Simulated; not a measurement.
The compound is KAgF3 (Cmmm).

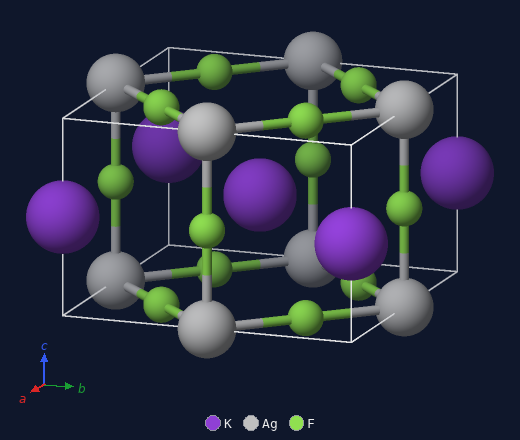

The structure (potassium purple, silver light grey, fluorine green). Some periodic images of atoms are drawn too.

```xyz
5
Lattice="0.0000 0.0297 -4.4039 0.0000 -4.4039 0.0297 -4.1500 0.0000 0.0000" Properties=species:S:1:pos:R:3 pbc="T T T"
K    -2.0750    0.0000    0.0000
Ag    0.0000   -2.1871   -2.1871
F     0.0000    0.0148   -2.2019
F     0.0000   -2.2019    0.0148
F    -2.0750   -2.1871   -2.1871
```

The cell and positions come from the Crystallography Open Database and are kept as given unless a step says otherwise. The program's search for lower electronic states was switched off, so nothing shows that the state found is the lowest. PAW set soft_2, made with PBE.

A constrained-RPA run (non-magnetic LDA; Ag d + anion p, bands v14 to v1, 4×4×4 mesh, medium accuracy) builds 14 functions on bands 8.0 eV wide, with 27.0 electrons in the window. The bare on-site interaction is 19.5 eV and the bare J 0.75 eV.

**Question.** What U and J survive the screening?

On the Ag d shell, U = 9.23 eV (47 % of the bare value), U′ = 8.04 eV, J = 0.59 eV.

The parent state is non-magnetic and the interaction static (zero frequency); U depends on the window and the orbitals, so it belongs to this model alone. A window that holds the anion p bands defines a model with explicit ligands; its U belongs to that model and is not the U of DFT+U.

Run time: 11 min on 4 threads of Arm Neoverse V2, shared host (SCF and constrained RPA, LDA, KAgF3, 5 atoms, k-mesh 6×6×6, cutoff 420 eV, screening k-mesh 4×4×4).

[Paths, hosts, dates, memory and timing lines, banners, echoed tables and standing remarks are left out of the program output.]

[Logs are printed without paths, hosts, clocks, repeated set-up lines and the standing remarks that a program may print on its own settings, such as how far it seeks lower states.]

[Runs of the session that timed out or met a known fault of the program may be left out.]

[Hosts, paths, dates, database ids (printed as entryN), source tags and the programs' standing remarks are cut or masked in the printed files.]
